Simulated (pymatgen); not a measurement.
# CaCl₂ seen with X-rays and with neutrons

CaCl₂, orthorhombic, space group Pnma (No. 62); a = 7.625 Å, b = 5.141 Å and c = 11.578 Å (computed by DFT). The two patterns below are simulations from the same structure, for Cu Kα₁ radiation (1.5406 Å) and neutrons of 1.225 Å (without magnetic scattering). The axis d doesn’t depend on the wavelength, so lines of the same planes stand at the same place.

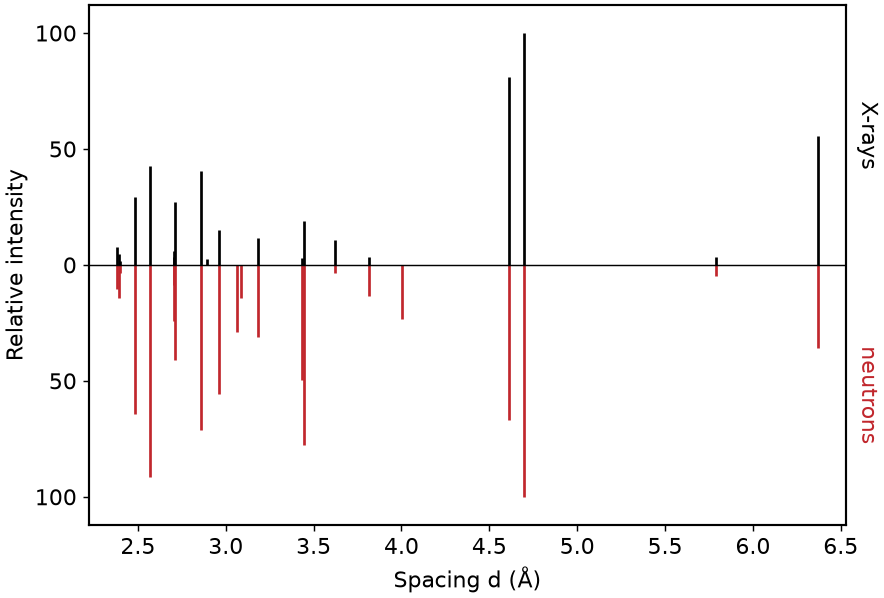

(011), at d = 4.699 Å, is the strongest line with both in the range shown. (103) goes from 19 % with X-rays to 78 % with neutrons. X-rays scatter from electrons, so Ca with 20 of them outweighs Cl with 17, and the atoms' scattering falls off towards small d. Neutrons scatter from nuclei, without such a fall-off, and with scattering lengths that have nothing to do with the number of electrons: 4.7 fm for Ca and 9.6 fm for Cl. Both patterns are scaled to their strongest line in the range shown; lines under about 1 % are missing. The structure is taken as given: this run doesn't tell whether it is the form that the compound takes at room conditions.

Measured cost of the runs behind these results (pymatgen, CaCl2), all on 1 thread of Arm Neoverse V1, shared host:

| run | wall time |
| --- | --- |
| X-ray powder pattern | 1.5 s |
| neutron powder pattern | 1.5 s |
